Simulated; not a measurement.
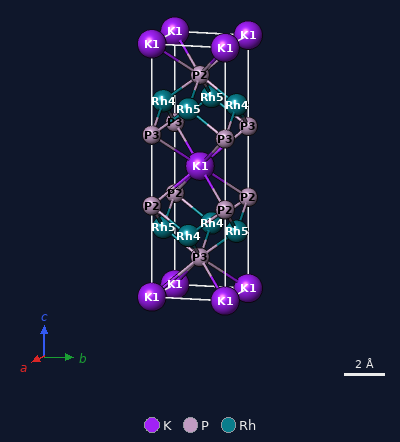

*The input geometry (ball-and-stick view of the cell 2 times as large as that of the calculation, set on its symmetry axes, seen slightly off an axis; atoms are numbered from 1 in the order of the input). An atom can appear more than once, as a periodic image.*

Near neighbours in the periodic cell (some may lie outside the picture): K has 8 P at 3.29 Å; P has 4 K at 3.29 Å and 4 Rh at 2.41 Å; Rh has 4 P at 2.41 Å.

# Geometry relaxation of KRh2P2 (part 1 of 2)

System: KRh2P2 (I4/mmm, 5 atoms in the cell).
Method: DFT r2SCAN, scalar-relativistic, plane waves, PAW, no spin polarisation.

The structure derives from an entry of the Crystallography Open Database. Figures and captions count atoms from 1; the log counts them from 0 in places.

Input:
```yaml
crystal:
  lattice:
    - [-1.942000226, 1.942000226, 6.4930007556]
    - [1.942000226, -1.942000226, 6.4930007556]
    - [1.942000226, 1.942000226, -6.4930007556]
  atoms:
    - { symbol: K, position: [0.0, 0.0, 0.0] }
    - { symbol: P, position: [0.36, 0.36, 0.0] }
    - { symbol: P, position: [0.64, 0.64, 0.0] }
    - { symbol: Rh, position: [0.75, 0.25, 0.5] }
    - { symbol: Rh, position: [0.25, 0.75, 0.5] }
basis:
  ecutwfc: 500
  ecutrho_ratio: 4
kpoints:
  mp_grid: { grid: [10, 10, 10] }
hamiltonian:
  xc: r2scan
scf:
  occupations: { method: gaussian, width: 0.05 }
output:
  forces: true
  stress: true
  eigenvalues: true
relax:
  f_tol: 0.02
  max_steps: 40
  cell: { stress_tol: 0.2, fix: [volume] }
```

Command:
```bash
dft run input.yaml --threads 8 --pin off --max-ram 15360MiB --backend cpu --events-out ev --progress --plain --runs-dir out
```

Log:
```
basis.fft_grid_basis auto: the FFT boxes are laid along the combinations [[1, 0, 1], [0, 1, 1], [0, 0, 1]] of the cell's own vectors, 3.884, 3.884 and 7.050 Å long. The dense box has 30×30×54 points. Along the cell's own vectors, as sized, it would have 54×54×54, 3.24 times as many. Of the 16 symmetry operations that the crystal satisfies within crystal.symmetry.tolerance (time reversal apart; of a slab, those that keep its plane) the dense box along the cell's own vectors carries 16, and the one as laid loses 12 of those. basis.fft_grid_basis: typed keeps the cell's own vectors: state it where this run's energies or levels are differenced outside the engine with another run's, or held beside a run that keeps those vectors.
Engine: dft, aarch64-unknown-linux-gnu
Pseudopotentials: kind: paw
Pseudopotential: K, paw, valence charge 9, recommended cutoff 500 eV (meta_gga), K.paw
Pseudopotential: P, paw, valence charge 5, recommended cutoff 500 eV (meta_gga), P.paw
Pseudopotential: Rh, paw, valence charge 17, recommended cutoff 500 eV (meta_gga), Rh.paw
Functional definition: r2SCAN
  parameter k0 = 0.174
  parameter k1 = 0.065
  parameter a1 = 4.9479
  exchange = r2scan_x(k0 = k0, k1 = k1, a1 = a1)
  correlation = r2scan_c
Crystal: 5 atoms, lattice volume = 97.950 Å³
Basis set: ecut = 500 eV, 2471 PW (Γ), FFT grids on a1+a3, a2+a3, a3, exchange–correlation on 120×120×216 points (64 copies of the dense FFT grid, shifted against one another)
Bands: 32, of which v1, the nominal top of the filled ones, is band 27 counted from 1 (26 counted from 0)
Symmetry: 16 space group operations
Space group: I4/mmm (ITA 139), of the structure as read, at distance tolerance 4.6e-5 Å
k-points: 102 of 1000
Non-local potential: K, projectors of the file, l = 0: 3, l = 1: 2, l = 2: 2
Non-local potential: P, projectors of the file, l = 0: 2, l = 1: 2, l = 2: 2
Non-local potential: Rh, projectors of the file, l = 0: 3, l = 1: 2, l = 2: 2, l = 3: 1
PAW form: soft (Blöchl's): semilocal exchange-correlation on the pseudo side does not see the compensation charge
PAW frozen core: K, regenerated for the run's functional (the file was generated under x = pbe(κ = 0.804, μ = 0.2195149727645171), c = pbe(β = 0.06672455060314922))
PAW frozen core: P, regenerated for the run's functional (the file was generated under x = pbe(κ = 0.804, μ = 0.2195149727645171), c = pbe(β = 0.06672455060314922))
PAW frozen core: Rh, regenerated for the run's functional (the file was generated under x = pbe(κ = 0.804, μ = 0.2195149727645171), c = pbe(β = 0.06672455060314922))
PAW one-centre angular grid: K, 302 points (default); XC on 160 Gauss nodes
PAW one-centre angular grid: P, 302 points (default); XC on 160 Gauss nodes
PAW one-centre angular grid: Rh, 590 points (default); XC on 160 Gauss nodes
Initial density: superposition of atomic densities (neutral atoms: chi_scale 0, normalization atom), corrected by the library's trained network
Initial wavefunctions: pseudopotential atomic-orbital guess
Functional: x = r2scan, c = r2scan; τ floored in thin density (d = 2e-4 eV/Å³)
SCF iter   1: F=—  HF=-15895.170428 eV  |F-HF|=—  |Δ(HF+E_count)|=         —  Δρ=6.73e-3  dr2=4.80e-2  dr2_τ=3.39e-2  ethr=1.77e-3  ⟨swp⟩=7.5  Hψ=14937  notcnv=0
preconditioner: auto → LDOS  [metal: Δε(μ)=0.053 eV  Ē_g=8.962 eV  σ=0.050 eV  W_gap=0.45  n_scr=24 (ndim 8)  ℏωp=22.2 eV  f_vac=0.015  D(μ)=1.93/eV (n_scr^D=10)  β→1.0]
SCF iter   2: F=—  HF=-15895.197339 eV  |F-HF|=—  |Δ(HF+E_count)|=   2.69e-2  Δρ=1.84e-3  dr2=4.93e-3  dr2_τ=8.60e-4  ethr=9.06e-5  ⟨swp⟩=2.7  Hψ=6276  notcnv=0  defer=139
SCF iter   3: F=—  HF=-15895.196708 eV  |F-HF|=—  |Δ(HF+E_count)|=   6.31e-4  Δρ=5.24e-4  dr2=2.75e-4  dr2_τ=3.03e-5  ethr=9.30e-6  ⟨swp⟩=2.0  Hψ=4701  notcnv=0  defer=139
SCF iter   4: F=—  HF=-15895.196725 eV  |F-HF|=—  |Δ(HF+E_count)|=   1.72e-5  Δρ=2.87e-4  dr2=8.26e-5  dr2_τ=7.34e-6  ethr=5.19e-7  ⟨swp⟩=2.4  Hψ=6423  notcnv=0  defer=139
SCF iter   5: F=—  HF=-15895.196714 eV  |F-HF|=—  |Δ(HF+E_count)|=   1.17e-5  Δρ=8.09e-5  dr2=8.37e-6  dr2_τ=2.02e-7  ethr=1.56e-7  ⟨swp⟩=2.0  Hψ=4374  notcnv=0  defer=139
SCF iter   6: F=—  HF=-15895.196712 eV  |F-HF|=—  |Δ(HF+E_count)|=   1.67e-6  Δρ=2.33e-5  dr2=5.75e-7  dr2_τ=2.69e-8  ethr=1.58e-8  ⟨swp⟩=2.0  Hψ=4616  notcnv=0  defer=139
SCF iter   7: F=-15895.196712 eV  HF=-15895.196712 eV  |F-HF|=7.13e-9  |Δ(HF+E_count)|=   4.82e-8  Δρ=3.02e-6  dr2=1.62e-8  dr2_τ=7.33e-10  ethr=1.89e-10  ⟨swp⟩=10.5  Hψ=16637  notcnv=0
SCF 1 converged in 7 iterations: F = -15895.196712 eV  dr2 = 1.62e-8
  greatest PAW one-centre occupation: 1.000 electrons in one spin orbital (limit 2), on the Rh atom at site 4 (counted from 0), in its partial waves of l = 1
relax step   1: F+E_penalty+E_count = -15895.19671200 eV  Δ(F+E_penalty+E_count) = +0.000e0 eV  max|allowed force component| = 2.497e0 eV/Å  Δτ_max = 0.0000 Å  P = -5.426 GPa  Ω = 97.950 Å³  fix = [volume]  reactions: volume -5.426 GPa  (7 SCF iters, dr2 threshold 1.00e-7 eV, accepted)
Basis set: ecut = 500 eV, 2495 PW (Γ), FFT grids on a1+a3, a2+a3, a3, exchange–correlation on 120×120×216 points (64 copies of the dense FFT grid, shifted against one another)
Initial density: handed on by an earlier stage of this run
Initial wavefunctions: those handed on with the density
iter 1 solved again at ethr=1.03e-4 eV; its pass at ethr=3.10e-3 eV (dr2=5.44e-2 eV) is discarded
SCF iter   1: F=—  HF=-15895.530036 eV  |F-HF|=—  |Δ(HF+E_count)|=         —  Δρ=8.91e-3  dr2=4.90e-2  dr2_τ=7.35e-2  ethr=1.03e-4  ⟨swp⟩=2.0  Hψ=19002  notcnv=0
preconditioner: auto → LDOS  [metal: Δε(μ)=0.019 eV  Ē_g=9.392 eV  σ=0.050 eV  W_gap=0.21  n_scr=24 (ndim 8)  ℏωp=22.2 eV  f_vac=0.027  D(μ)=2.00/eV (n_scr^D=10)  β→1.0]
SCF iter   2: F=—  HF=-15895.596356 eV  |F-HF|=—  |Δ(HF+E_count)|=   6.63e-2  Δρ=2.77e-3  dr2=4.28e-3  dr2_τ=9.26e-4  ethr=9.24e-5  ⟨swp⟩=2.9  Hψ=5497  notcnv=0
SCF iter   3: F=—  HF=-15895.595684 eV  |F-HF|=—  |Δ(HF+E_count)|=   6.72e-4  Δρ=4.80e-4  dr2=8.88e-5  dr2_τ=1.30e-5  ethr=8.07e-6  ⟨swp⟩=2.4  Hψ=5272  notcnv=0
SCF iter   4: F=—  HF=-15895.595724 eV  |F-HF|=—  |Δ(HF+E_count)|=   4.03e-5  Δρ=8.87e-5  dr2=7.89e-6  dr2_τ=3.71e-7  ethr=1.67e-7  ⟨swp⟩=2.4  Hψ=5864  notcnv=0
SCF iter   5: F=—  HF=-15895.595725 eV  |F-HF|=—  |Δ(HF+E_count)|=   4.44e-7  Δρ=4.40e-5  dr2=1.72e-6  dr2_τ=1.77e-7  ethr=1.49e-8  ⟨swp⟩=2.8  Hψ=6874  notcnv=0
SCF iter   6: F=-15895.595725 eV  HF=-15895.595724 eV  |F-HF|=8.82e-8  |Δ(HF+E_count)|=   1.43e-7  Δρ=8.09e-6  dr2=5.06e-8  dr2_τ=8.18e-9  ethr=9.43e-10  ⟨swp⟩=7.5  Hψ=15815  notcnv=0
SCF 2 converged in 6 iterations: F = -15895.595725 eV  dr2 = 5.06e-8
relax step   2: F+E_penalty+E_count = -15895.59572456 eV  Δ(F+E_penalty+E_count) = -3.990e-1 eV  max|allowed force component| = 1.320e-1 eV/Å  Δτ_max = 0.1577 Å  P = +0.784 GPa  Ω = 97.950 Å³  fix = [volume]  reactions: volume +0.784 GPa  (6 SCF iters, dr2 threshold 5.00e-7 eV, accepted)
iter 1 solved again at ethr=1.18e-6 eV; its pass at ethr=3.10e-3 eV (dr2=6.24e-4 eV) is discarded
SCF iter   1: F=—  HF=-15895.593335 eV  |F-HF|=—  |Δ(HF+E_count)|=         —  Δρ=8.87e-4  dr2=6.16e-4  dr2_τ=1.23e-2  ethr=1.18e-6  ⟨swp⟩=3.0  Hψ=19599  notcnv=0
preconditioner: auto → LDOS  [metal: Δε(μ)=0.023 eV  Ē_g=9.420 eV  σ=0.050 eV  W_gap=0.24  n_scr=24 (ndim 8)  ℏωp=22.2 eV  f_vac=0.027  D(μ)=1.96/eV (n_scr^D=10)  β→1.0]
SCF iter   2: F=—  HF=-15895.603595 eV  |F-HF|=—  |Δ(HF+E_count)|=   1.03e-2  Δρ=4.58e-4  dr2=2.13e-4  dr2_τ=8.84e-6  ethr=1.16e-6  ⟨swp⟩=2.7  Hψ=6689  notcnv=0
SCF iter   3: F=—  HF=-15895.603565 eV  |F-HF|=—  |Δ(HF+E_count)|=   2.98e-5  Δρ=1.85e-4  dr2=1.43e-5  dr2_τ=1.67e-6  ethr=4.01e-7  ⟨swp⟩=2.0  Hψ=4717  notcnv=0
SCF iter   4: F=—  HF=-15895.603573 eV  |F-HF|=—  |Δ(HF+E_count)|=   7.60e-6  Δρ=8.14e-5  dr2=6.75e-6  dr2_τ=5.73e-7  ethr=2.70e-8  ⟨swp⟩=2.5  Hψ=6785  notcnv=0
SCF iter   5: F=-15895.603572 eV  HF=-15895.603572 eV  |F-HF|=3.16e-8  |Δ(HF+E_count)|=   1.27e-6  Δρ=2.45e-5  dr2=2.32e-7  dr2_τ=1.81e-8  ethr=9.43e-10  ⟨swp⟩=5.1  Hψ=16691  notcnv=0
SCF 3 converged in 5 iterations: F = -15895.603572 eV  dr2 = 2.32e-7
relax step   3: F+E_penalty+E_count = -15895.60357175 eV  Δ(F+E_penalty+E_count) = -7.847e-3 eV  max|allowed force component| = 1.685e-2 eV/Å  Δτ_max = 0.0029 Å  P = +1.028 GPa  Ω = 97.950 Å³  energy of the carried Pulay correction = +8.909e-18 eV  fix = [volume]  reactions: volume +1.028 GPa  (5 SCF iters, dr2 threshold 5.00e-7 eV, accepted)
iter 1 solved again at ethr=7.16e-8 eV; its pass at ethr=3.10e-3 eV (dr2=3.80e-5 eV) is discarded
SCF iter   1: F=—  HF=-15895.603244 eV  |F-HF|=—  |Δ(HF+E_count)|=         —  Δρ=2.03e-4  dr2=4.68e-5  dr2_τ=7.08e-4  ethr=7.16e-8  ⟨swp⟩=3.9  Hψ=18746  notcnv=0
preconditioner: auto → LDOS  [metal: Δε(μ)=0.028 eV  Ē_g=9.423 eV  σ=0.050 eV  W_gap=0.30  n_scr=24 (ndim 8)  ℏωp=22.2 eV  f_vac=0.027  D(μ)=1.92/eV (n_scr^D=10)  β→1.0]
SCF iter   2: F=—  HF=-15895.603820 eV  |F-HF|=—  |Δ(HF+E_count)|=   5.75e-4  Δρ=1.12e-4  dr2=1.25e-5  dr2_τ=6.20e-7  ethr=7.16e-8  ⟨swp⟩=2.7  Hψ=6142  notcnv=0
SCF iter   3: F=—  HF=-15895.603818 eV  |F-HF|=—  |Δ(HF+E_count)|=   1.52e-6  Δρ=4.21e-5  dr2=7.38e-7  dr2_τ=9.45e-8  ethr=2.36e-8  ⟨swp⟩=2.0  Hψ=4731  notcnv=0
SCF iter   4: F=—  HF=-15895.603819 eV  |F-HF|=—  |Δ(HF+E_count)|=   4.41e-7  Δρ=1.85e-5  dr2=3.54e-7  dr2_τ=2.82e-8  ethr=2.70e-10  ⟨swp⟩=8.5  Hψ=16243  notcnv=0
SCF iter   5: F=-15895.603819 eV  HF=-15895.603819 eV  |F-HF|=1.93e-9  |Δ(HF+E_count)|=   6.35e-8  Δρ=6.36e-6  dr2=1.56e-8  dr2_τ=1.20e-9  ethr=2.70e-10  ⟨swp⟩=3.0  Hψ=13759  notcnv=0
SCF 4 converged in 5 iterations: F = -15895.603819 eV  dr2 = 1.56e-8
relax step   4: F+E_penalty+E_count = -15895.60381860 eV  Δ(F+E_penalty+E_count) = -2.469e-4 eV  max|allowed force component| = 2.352e-3 eV/Å  Δτ_max = 0.0000 Å  P = +1.126 GPa  Ω = 97.950 Å³  energy of the carried Pulay correction = -2.227e-18 eV  fix = [volume]  reactions: volume +1.126 GPa  (5 SCF iters, dr2 threshold 1.43e-7 eV, accepted)
Initial wavefunctions: pseudopotential atomic-orbital guess (no wavefunctions were taken with the density)
iter 1 solved again at ethr=7.20e-8 eV; its pass at ethr=3.10e-3 eV (dr2=3.82e-5 eV) is discarded
SCF iter   1: F=—  HF=-15895.603820 eV  |F-HF|=—  |Δ(HF+E_count)|=         —  Δρ=5.35e-6  dr2=1.32e-8  dr2_τ=6.74e-9  ethr=7.20e-8  ⟨swp⟩=5.0  Hψ=26175  notcnv=0
preconditioner: auto → LDOS  [metal: Δε(μ)=0.028 eV  Ē_g=9.422 eV  σ=0.050 eV  W_gap=0.31  n_scr=24 (ndim 8)  ℏωp=22.2 eV  f_vac=0.027  D(μ)=1.91/eV (n_scr^D=10)  β→1.0]
SCF iter   2: F=—  HF=-15895.603819 eV  |F-HF|=—  |Δ(HF+E_count)|=   3.38e-7  Δρ=1.36e-6  dr2=1.18e-9  dr2_τ=1.29e-10  ethr=2.49e-11  ⟨swp⟩=3.7  Hψ=7821  notcnv=0
SCF iter   3: F=-15895.603819 eV  HF=-15895.603819 eV  |F-HF|=3.13e-10  |Δ(HF+E_count)|=  2.18e-10  Δρ=6.64e-7  dr2=3.91e-10  dr2_τ=4.40e-11  ethr=1.51e-12  ⟨swp⟩=8.0  Hψ=15651  notcnv=0
SCF 5 converged in 3 iterations: F = -15895.603819 eV  dr2 = 3.91e-10
relax step   5: F+E_penalty+E_count = -15895.60381923 eV  Δ(F+E_penalty+E_count) = -6.329e-7 eV  max|allowed force component| = 2.352e-3 eV/Å  Δτ_max = 0.0000 Å  P = +1.127 GPa  Ω = 97.950 Å³  fix = [volume]  reactions: volume +1.127 GPa  stress off target by 2.33e-2 GPa on what of the cell is left free  SCF on the basis re-selected at this cell (its energy is not comparable with the rows above)  (3 SCF iters)
```

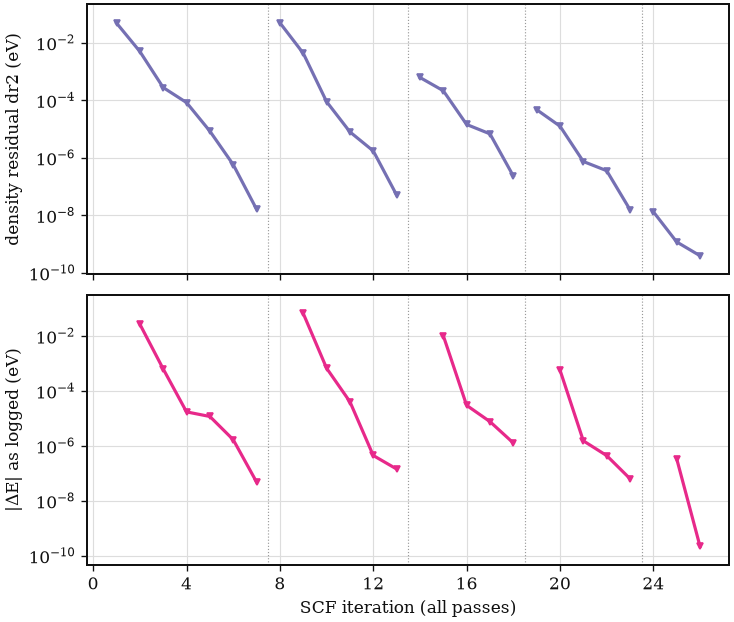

*Convergence of the self-consistent field: density residual dr2 and size of the energy change against the SCF iteration. The dotted lines part the SCF passes of the relaxation: geometry steps, rejected trials and re-solves on a re-selected basis.*

The 5 passes take 3 to 7 iterations each, 26 in all.

Run time: the r2SCAN fixed-volume relaxation behind this (5 atoms in its input) took 31 s on 8 threads of Arm Neoverse V1, with a peak memory of 0.93 GiB. The host was shared with other jobs. The program was a development build.
